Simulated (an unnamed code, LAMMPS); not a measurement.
# Hybrid functionals on liquid K2Si2O5 at 1350 K (126 atoms)

Wanted: a ladder of functionals for liquid K2Si2O5 at 1350 K (126 atoms) at one geometry.

Calculated with the unnamed code; Kohn-Sham DFT, PBE, PAW (set soft_2), plane waves.

### Step 1. Starting point

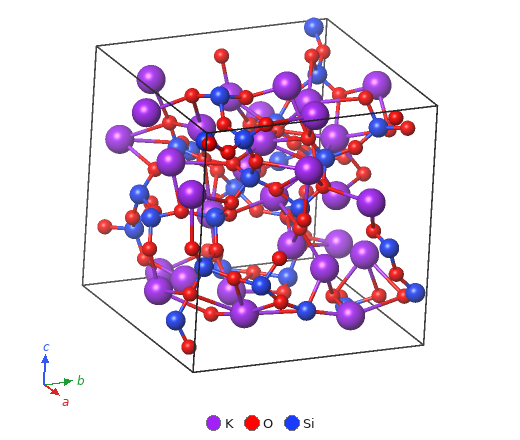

The starting structure, seen slightly off an axis (potassium purple, oxygen red, silicon blue). Bonds to atoms that aren't drawn are left out. Some periodic images of atoms are drawn too.

The cell holds 126 atoms: 28 K, 70 O and 28 Si. Cell: a = 13.179 Å, b = 13.179 Å, c = 13.179 Å, α = 90.0°, β = 90.0°, γ = 90.0°. 126 atoms (28 K, 70 O, 28 Si) placed at random at 2.18 g/cm³, melted at 4500 K for 20 ps at fixed volume with the Morse and Coulomb pair potential with partial charges (Pedone, Malavasi, Menziani, Cormack and Segre, J. Phys. Chem. B 110, 11780 (2006)). Snapshot at the end of a hold of 20 ps at 1350 K and fixed volume.

Before any run, some limits are plain. The starting topology of bonds comes from the classical model, and needn't be the one that DFT or experiment would give. Sampling is at Γ alone, for a cell whose shortest periodic width is 13 Å.

### Step 2. The classical run that made the cell

A classical potential makes the cell.

This step: classical MD, Morse and Coulomb pair potential with partial charges (Pedone, Malavasi, Menziani, Cormack and Segre, J. Phys. Chem. B 110, 11780 (2006)) (LAMMPS 22 Jul 2025 - Update 4).

in.lmp reads:

```
# melt-quench of K28O70Si28
units metal
atom_style charge
boundary p p p
region box block 0 13.1792 0 13.1792 0 13.1792
create_box 3 box
mass 1 39.0983   # K
mass 2 15.9990   # O
mass 3 28.0850   # Si
create_atoms 1 random 28 353693 NULL overlap 1.5 maxtry 2000
create_atoms 2 random 70 353700 NULL overlap 1.5 maxtry 2000
create_atoms 3 random 28 353707 NULL overlap 1.5 maxtry 2000
pair_style hybrid/overlay pedone 5.5 coul/long 8.0
pair_coeff * * coul/long
pair_coeff 1 2 pedone 0.011612 2.062605 3.305308 5   # K-O
pair_coeff 2 2 pedone 0.042395 1.379316 3.618701 22   # O-O
pair_coeff 2 3 pedone 0.340554 2.006700 2.100000 1   # Si-O
set type 1 charge 0.6
set type 2 charge -1.2
set type 3 charge 2.4
kspace_style pppm 1.0e-4
neigh_modify delay 0 every 1 check yes
thermo_style custom step time temp pe press density
thermo_modify norm yes
timestep 0.002
thermo 100
min_style cg
minimize 1e-4 1e-4 200 2000
reset_timestep 0
velocity all create 4500 353694 mom yes dist gaussian
fix lim all nve/limit 0.05
fix lan all langevin 4500 4500 0.2 353695 zero yes
thermo 500
run 1000 post no
# [... 10 lines left out ...]
compute msd all msd com yes
thermo 2500
fix md all nvt temp 1350 1350 0.2
run 10000 post no
print "== T1350: mean square displacement over the hold $(c_msd[4]:%.2f) A^2"
unfix md
uncompute msd
write_dump all custom T1350.dump id type xs ys zs modify sort id
```

On the command line:

```bash
$ lmp -in in.lmp -log none -nocite
```

Numbers of over 12 decimals in the logs are rounded to 6 here.

Output:

```text
LAMMPS (22 Jul 2025 - Update 4)
Created orthogonal box = (0 0 0) to (13.1792 13.1792 13.1792)
Created 28 atoms
Created 70 atoms
Created 28 atoms
PPPM initialization ...
  G vector (1/distance) = 0.38542757
  grid = 15 15 15
  estimated relative force accuracy = 3.759066e-05
   Step          Time           Temp          PotEng         Press         Density
         0   0              0              0.022815858    513893.96      2.1769925
       100   0.2            0             -12.691634     -15886.226      2.1769925
       122   0.244          0             -12.763733     -15885.238      2.1769925
Minimization stats:
  Stopping criterion = energy tolerance
  Energy initial, next-to-last, final =
    0.0228158582550216  -12.7627436072858  -12.7637333978181
  Force two-norm initial, final = 321.65569 2.488252
  Iterations, force evaluations = 122 168
[... 8 lines left out ...]
      3332   6.664          4185.4732     -12.099642      19958.113      2.1769925
      4998   9.996          4952.2435     -12.244726      46412.403      2.1769925
      6664   13.328         4829.524      -12.202612      55225.901      2.1769925
      8330   16.66          4202.0997     -12.159131      17357.876      2.1769925
[... 2 lines left out ...]
   Step          Time           Temp          PotEng         Press         Density
[... 5 lines left out ...]
   Step          Time           Temp          PotEng         Press         Density
[... 2 lines left out ...]
     20000   40             1499.9444     -12.728617      6019.5558      2.1769925
     22500   45             1277.818      -12.727841      3087.3565      2.1769925
     25000   50             1199.8372     -12.731349      2541.2259      2.1769925
     26000   52             1303.7381     -12.739037     -11087.613      2.1769925
== T1350: mean square displacement over the hold 17.09 A^2
```

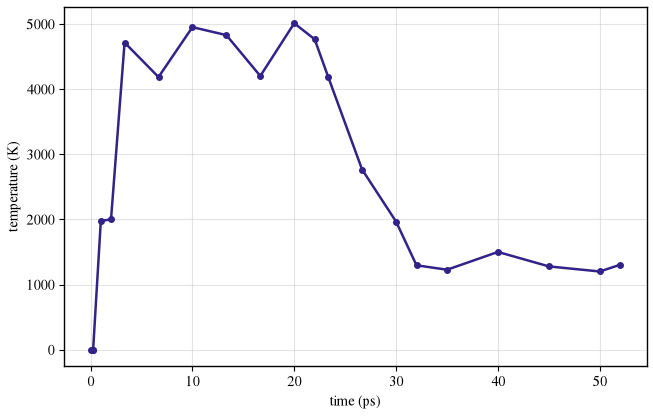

Temperature against time.

### Step 3. Plane-wave single point

The first run fixes the reference, at a cutoff of 420 eV.

input.yaml reads:

```yaml
crystal:
  lattice:
    - [13.1792, 0.0, 0.0]
    - [0.0, 13.1792, 0.0]
    - [0.0, 0.0, 13.1792]
  atoms:
    - { symbol: K, position: [0.60249, 0.53877, 0.99091] }
    - { symbol: K, position: [0.71191, 0.8648, 0.28764] }
    - { symbol: K, position: [0.46724, 0.99981, 0.89139] }
    - { symbol: K, position: [0.0787, 0.29348, 0.0482] }
    - { symbol: K, position: [0.26623, 0.40843, 0.34818] }
    - { symbol: K, position: [0.74808, 0.07705, 0.64324] }
    - { symbol: K, position: [0.49934, 0.49874, 0.72598] }
    - { symbol: K, position: [0.49263, 0.69287, 0.86141] }
    - { symbol: K, position: [0.50806, 0.09847, 0.68833] }
    - { symbol: K, position: [0.57037, 0.61576, 0.30485] }
    - { symbol: K, position: [0.37309, 0.29262, 0.75772] }
    - { symbol: K, position: [0.79975, 0.31039, 0.13679] }
    - { symbol: K, position: [0.58232, 0.79174, 0.49606] }
    - { symbol: K, position: [0.3328, 0.51941, 0.54912] }
    - { symbol: K, position: [0.37089, 0.25836, 0.12837] }
    - { symbol: K, position: [0.89434, 0.72692, 0.11513] }
    - { symbol: K, position: [0.20179, 0.14545, 0.91711] }
    - { symbol: K, position: [0.2187, 0.48503, 0.81171] }
    - { symbol: K, position: [0.51244, 0.55677, 0.49321] }
    - { symbol: K, position: [0.79731, 0.65067, 0.28665] }
    - { symbol: K, position: [0.42505, 0.43754, 0.08044] }
    - { symbol: K, position: [0.53704, 0.06233, 0.1658] }
    - { symbol: K, position: [0.8259, 0.5547, 0.94608] }
    - { symbol: K, position: [0.45393, 0.83583, 0.6842] }
    - { symbol: K, position: [0.99763, 0.73599, 0.62382] }
    - { symbol: K, position: [0.28757, 0.96302, 0.16761] }
    - { symbol: K, position: [0.00787, 0.12181, 0.59922] }
    - { symbol: K, position: [0.91557, 0.49811, 0.75624] }
    - { symbol: O, position: [0.96662, 0.36554, 0.42167] }
    - { symbol: O, position: [0.73606, 0.5633, 0.44198] }
    - { symbol: O, position: [0.16153, 0.9094, 0.93017] }
    - { symbol: O, position: [0.4719, 0.96167, 0.52719] }
    [... 88 atom lines left out ...]
    - { symbol: Si, position: [0.97028, 0.2912, 0.31759] }
    - { symbol: Si, position: [0.13954, 0.14163, 0.26962] }
    - { symbol: Si, position: [0.47592, 0.04299, 0.45044] }
    - { symbol: Si, position: [0.21003, 0.87277, 0.50499] }
    - { symbol: Si, position: [0.1823, 0.28747, 0.60913] }
    - { symbol: Si, position: [0.08664, 0.59858, 0.36753] }
kpoints:
  mp_grid: { grid: [1, 1, 1] }
hamiltonian:
  xc: pbe
scf:
  occupations: { method: fermi_dirac, width: 0.116 }
output:
  forces: true
  stress: true
  populations: true
  dos:
    method: { smearing: { sigma: 0.08 } }
    de: 0.1
    projected: { site_lists: { K: [K], O: [O], Si: [Si] } }
  eigenvalues: true
  write_density: true
  write_potential: true
  volumetric_format: npy
```

On the command line:

```bash
$ dft run input.yaml --threads 6 --pin off --max-ram 102400MiB --backend cuda --events-out ev --progress --plain --runs-dir out
```

Output:

```text
band count auto-derived: 522 (N_el = 784.0; filled up to band 392; 518 by the electrons, moments and atoms)
Engine: dft, x86_64-unknown-linux-gnu
Pseudopotentials: kind: paw
Pseudopotential: K, paw, valence charge 9, recommended cutoff 420 eV (normal), K.paw
Pseudopotential: O, paw, valence charge 6, recommended cutoff 420 eV (normal), O.paw
Pseudopotential: Si, paw, valence charge 4, recommended cutoff 420 eV (normal), Si.paw
Functional definition: PBE
  parameter kappa = 0.804
  parameter beta = 0.066725
  exchange = pbe_x(kappa = kappa, mu = beta*pi^2/3)
  correlation = pbe_c(beta = beta)
device memory: the entry about to start is reckoned to put 5.8 GiB on a device that reports 47.6 GiB free
GPU FFT provider: cuFFT
GPU libraries: cuBLAS 13.8.2, cuFFT 12.4.0, cuSOLVER 12.3.4
Crystal: 126 atoms, lattice volume = 2289.113 Å³
Basis set: ecut = 420 eV, 44713 PW (Γ), exchange–correlation on 180×180×180 points (8 copies of the dense FFT grid, shifted against one another)
Bands: 522, of which v1, the nominal top of the filled ones, is band 392 counted from 1 (391 counted from 0)
Symmetry: 1 space group operations
Space group: P1 (ITA 1), of the structure as read, at distance tolerance 1.3e-4 Å
k-points: 1
Non-local potential: K, projectors of the file, l = 0: 3, l = 1: 2, l = 2: 2
Non-local potential: O, projectors of the file, l = 0: 2, l = 1: 2, l = 2: 1
Non-local potential: Si, projectors of the file, l = 0: 2, l = 1: 2, l = 2: 2
PAW form: soft (Blöchl's): semilocal exchange-correlation on the pseudo side does not see the compensation charge
PAW one-centre angular grid: K, 110 points (default); XC on 64 Gauss nodes
PAW one-centre angular grid: O, 110 points (default); XC on 64 Gauss nodes
PAW one-centre angular grid: Si, 110 points (default); XC on 64 Gauss nodes
Initial density: superposition of atomic densities (neutral atoms: chi_scale 0, normalization atom), corrected by the library's trained network
Initial wavefunctions: pseudopotential atomic-orbital guess
GPU buffer pool allocated for 729000 grid points (all kernels)
GPU transforms: local potential and band sums: pruned to the plane-wave sphere, on 90×90×90
Functional: x = pbe(κ = 0.804, μ = 0.219515), c = pbe(β = 0.066725)
SCF iter   1: F=—  HF=-100677.079403 eV  |F-HF|=—  |Δ(HF+E_count)|=         —  Δρ=2.88e-3  dr2=3.99e-1  ethr=1.77e-3  ⟨swp⟩=8.0  Hψ=2677  notcnv=0  defer=76
preconditioner: auto → Resta (q_TF=auto, 2.282 Å⁻¹)  ε∞=3.0  [insulator: Δε(μ)=1.555 eV  Ē_g=14.729 eV  σ=0.116 eV  W_gap=1.00  n_scr=460 (ndim 8)  ℏωp=20.9 eV  f_vac=0.203  D(μ)=0.06/eV (n_scr^D=0)  ε∞_Penn≈3.0]
SCF iter   2: F=—  HF=-100677.014744 eV  |F-HF|=—  |Δ(HF+E_count)|=   6.47e-2  Δρ=1.68e-3  dr2=1.02e-1  ethr=5.09e-5  ⟨swp⟩=2.0  Hψ=909  notcnv=0  defer=76
SCF iter   3: F=—  HF=-100677.002355 eV  |F-HF|=—  |Δ(HF+E_count)|=   1.24e-2  Δρ=8.58e-4  dr2=3.90e-2  ethr=1.31e-5  ⟨swp⟩=2.0  Hψ=736  notcnv=0  defer=76
SCF iter   4: F=—  HF=-100676.996490 eV  |F-HF|=—  |Δ(HF+E_count)|=   5.87e-3  Δρ=4.14e-4  dr2=5.15e-3  ethr=4.97e-6  ⟨swp⟩=2.0  Hψ=720  notcnv=0  defer=76
SCF iter   5: F=—  HF=-100676.995258 eV  |F-HF|=—  |Δ(HF+E_count)|=   1.23e-3  Δρ=2.44e-4  dr2=1.42e-3  ethr=6.57e-7  ⟨swp⟩=3.0  Hψ=953  notcnv=0  defer=96
SCF iter   6: F=—  HF=-100676.996108 eV  |F-HF|=—  |Δ(HF+E_count)|=   8.50e-4  Δρ=7.70e-5  dr2=1.46e-4  ethr=1.81e-7  ⟨swp⟩=2.0  Hψ=757  notcnv=0  defer=96
SCF iter   7: F=—  HF=-100676.995328 eV  |F-HF|=—  |Δ(HF+E_count)|=   7.80e-4  Δρ=3.97e-5  dr2=3.42e-5  ethr=1.87e-8  ⟨swp⟩=2.0  Hψ=764  notcnv=0  defer=96
SCF iter   8: F=—  HF=-100676.997239 eV  |F-HF|=—  |Δ(HF+E_count)|=   1.91e-3  Δρ=1.27e-5  dr2=4.18e-6  ethr=4.36e-9  ⟨swp⟩=2.0  Hψ=819  notcnv=0  defer=96
SCF iter   9: F=—  HF=-100676.997242 eV  |F-HF|=—  |Δ(HF+E_count)|=   3.44e-6  Δρ=8.29e-6  dr2=1.46e-6  ethr=5.33e-10  ⟨swp⟩=2.0  Hψ=757  notcnv=0  defer=96
SCF iter  10: F=—  HF=-100676.997242 eV  |F-HF|=—  |Δ(HF+E_count)|=   1.94e-7  Δρ=2.87e-6  dr2=1.93e-7  ethr=1.86e-10  ⟨swp⟩=2.0  Hψ=757  notcnv=0  defer=96
SCF iter  11: F=-100676.997243 eV  HF=-100676.997243 eV  |F-HF|=3.84e-9  |Δ(HF+E_count)|=   1.42e-7  Δρ=1.36e-6  dr2=4.20e-8  ethr=1.28e-11  ⟨swp⟩=25.0  Hψ=5899  notcnv=0
SCF 1 converged in 11 iterations: F = -100676.997243 eV  dr2 = 4.20e-8
  greatest PAW one-centre occupation: 0.988 electrons in one spin orbital (limit 2), on the K atom at site 13 (counted from 0), in its partial waves of l = 0
WARN: The input density's exchange-correlation potential varies sharply where the density is thin. Do not read a vacuum level from v_tot or v_xc, or from such a field of the output density. On a cell that repeats whose density bears no net charge and no dipole along the vacuum's axis use v_es (v_loc + v_h of the components); [...]
SCF converged after 11 iterations
Free energy (F): -100676.997243 eV
Harris-Foulkes:  -100676.997243 eV  (|F-HF|=3.84e-9)
Internal energy: -100676.973826 eV  (E = F + TS)
E sigma→0 (E₀):  -100676.985534 eV
Entropy (-TS):   -0.023417 eV (-0.186 meV/atom)
Fermi energy:    4.896802 eV
--- Per-component energies (eV) ---
  E_band       = -5281.834625
  E_kinetic    = 20839.458968
  E_local      = -58600.162884  (includes V_loc(G=0)·N_el)
  E_nonlocal   = 4400.131267
  E_hartree    = 22062.732632
  E_xc         = -10567.353837
  E_vxc        = -12611.804177  (∫ρ·V_xc dr)
  E_paw        = -47364.508156  (= ΣΔE_a)
  E_vpaw       = -3435.101737  (= ΣTr[D̂ρ^β])
  E_aug_tail   = 0.176331  (compensation charges beyond the density's cutoff)
  E_ewald      = -31447.448146
  E_smearing   = -0.023417  (= −TS)
  E_closure    = -0.000000  (closes the sum)
  Σ components = -100676.997243   (vs F -100676.997243, Δ=0.00e0)
--- Forces (eV/Å), atoms counted from 1 ---
  atom   1  K      0.62947393     1.10935249     0.24621207
  atom   2  K     -0.15792894     1.25319357     0.49114059
  atom   3  K      0.90264561    -0.15671829     0.70735407
  atom   4  K     -0.58454845     0.67426478     0.21750133
  atom   5  K     -0.35524621    -0.07343477     0.12413569
  atom   6  K     -0.09851070     0.13495189    -0.62135413
  atom   7  K      0.83929521    -0.04652369     0.34074662
  atom   8  K     -0.32785882     0.59322559     0.17925620
  atom   9  K      0.40762625     0.20430851    -0.40203434
  atom  10  K     -0.63679787     0.21891363    -1.52644222
  atom  11  K      0.66865531    -0.11013355    -0.10900802
  atom  12  K     -0.52268300    -0.26233813    -0.06996186
  atom  13  K     -0.00521708     1.36373416    -0.63404270
  atom  14  K     -2.10451116     0.63691282    -0.00811580
[...]
atom 125  Si     0.95859326     4.28404138    -7.85130356
  atom 126  Si     4.32788070     5.40557822     4.01402175
  max |Σ_I F_I| component: 7.03e-5 eV/Å
--- Stress (GPa, compression-positive) ---
        2.406015       1.068845      -0.612342
        1.068846       2.341482      -1.024490
       -0.612342      -1.024491       3.116797
  P = ⅓ Tr σ = 2.6214 GPa (26.214 kbar)
--- Band table (eV) ---
  k-point 0: bands = ["-28.3433", "-28.0852", "-27.7103", "-27.6009", [... 506 levels ...], "11.0589", "11.0729", "11.0798", "11.0856", "11.1234", "11.1564", "11.1817", "11.1862", "11.2403", "11.2595", "11.2752", "11.3093"]
--- Löwdin populations: 126 sites ---
  site symbol       q [e]
     0      K      8.1339
     1      K      8.1397
     2      K      8.1639
[...]
125     Si      2.2866
  spilling = 0.011083 (of n_electrons = 784.000000)
```

Elapsed: 4.7 s, on 1 × NVIDIA H100 80GB HBM3 with 6 threads of AMD EPYC 7R13 (Zen 3), shared host; peak memory 1.3 GiB.

That memory is the host's; the program planned up to 5.8 GiB on the GPU.

The program notes that the exchange-correlation potential is rough where the density is thin.

The run gave:

| Property | Result |
| --- | --- |
| free energy | -100676.9972 eV |
| free energy per atom | -799.0238 eV/atom |
| SCF cycles | 11 |
| pressure | 2.621 GPa |
| r.m.s. force component | 2.399 eV/Å |
| longest force | 14.61 eV/Å |
| Fermi energy | 4.897 eV |
| gap (highest filled to lowest empty level) | 1.202 eV |
| spilling of the projection | 0.01108 |

The r.m.s. force component of 2.4 eV/Å and the pressure of 2.6 GPa set the scale for the differences below.

[end of part 1 of 3]

[Logs are printed without paths, hosts, clocks, repeated set-up lines and the standing remarks that a program may print on its own settings, such as how far it seeks lower states.]

[Hosts, paths, dates, database ids (printed as entryN), source tags and the programs' standing remarks are cut or masked in the printed files.]
